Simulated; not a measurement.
# Relaxation around Sc on the Ti site in TiO₂

Sc on the Ti site in TiO₂, a crystal with space group I4₁/amd: charge state −1, in a supercell of 96 atoms. The atoms were relaxed with r²SCAN.

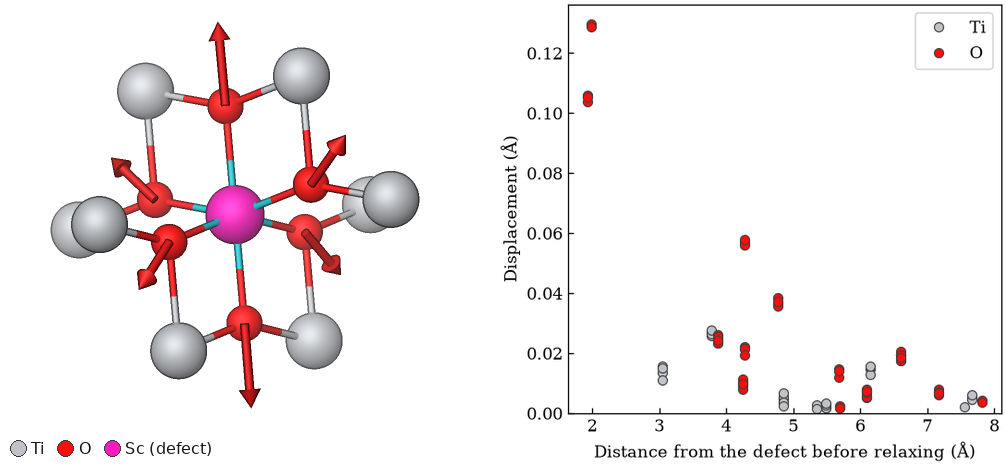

Left: the surroundings of the defect before relaxing, with arrows 12 times as long as the displacements. Right: how far each other atom moves.

The nearest neighbours of the Sc atom are six O. Their distance from it grows from 1.95 to 2.06 Å on average. The largest displacement of another atom is 0.13 Å; beyond 4.8 Å, half the shortest distance between a defect and its periodic image, no atom moves by more than 0.03 Å.

Measured cost: 7.6 min on 4 threads of Arm Neoverse V1, shared host (relaxation of atoms, r2SCAN, ScTi31O64, 96 atoms, charge -1, k-mesh 1×1×1, cutoff 500 eV).
